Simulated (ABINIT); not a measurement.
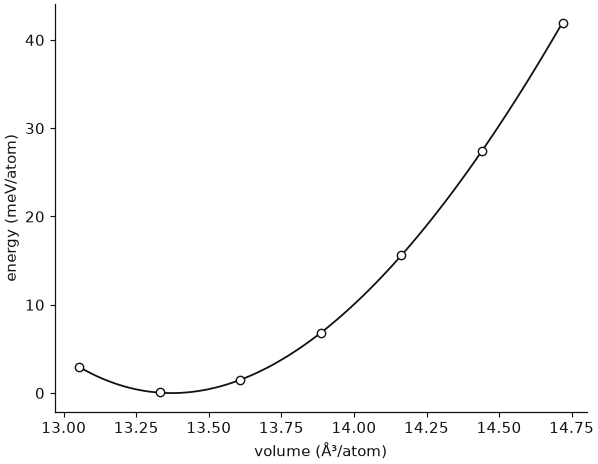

The figure shows the energy against volume for CaO, space group Fm-3m (No. 225).

Starting cell:
```yaml
crystal:
  lattice:
    - [0.00000, 2.40356, 2.40356]
    - [2.40356, 0.00000, 2.40356]
    - [2.40356, 2.40356, 0.00000]
  atoms:
    - { symbol: Ca, position: [0.00000, 0.00000, 0.00000] }
    - { symbol: O, position: [0.50000, 0.50000, 0.50000] }
```

How it was computed, with ABINIT 10.8.3: plane-wave DFT, no spin polarisation; energies at scaled volumes of the given cell, shape and fractions fixed, counted from the fit's minimum, third-order Birch-Murnaghan fit. Level: BP86 with D3.

- k mesh: 10×10×10
- occupations: Fermi–Dirac
- smearing width: 0.05 eV
- potentials: JTH PAW PBE v2.0
- wave cutoff: 625.9 eV
- program settings: ecut fine grid 1224.51 eV

From this curve and the settings, what does the calculation give for the pressure at the same points?

The pressure falls from 2.85 GPa at volume 13.05 Å³/atom to −9.27 GPa at 14.72 Å³/atom, and changes sign near 13.35 Å³/atom.

| volume (Å³/atom) | pressure (GPa) |
| --- | --- |
| 13.05 | 2.85 |
| 13.33 | 0.21 |
| 13.61 | −2.15 |
| 13.89 | −4.26 |
| 14.16 | −6.12 |
| 14.44 | −7.79 |
| 14.72 | −9.27 |

Caveats: pressures at fixed basis lie under the slope of the energies.

Timing: the BP86+D3 equation of state behind this (2 atoms in its input) needed 1.8 min of wall time on one thread of Arm Neoverse V2. Command: `abinit run.abi > log 2>&1`. The host was shared, so the time is rough.
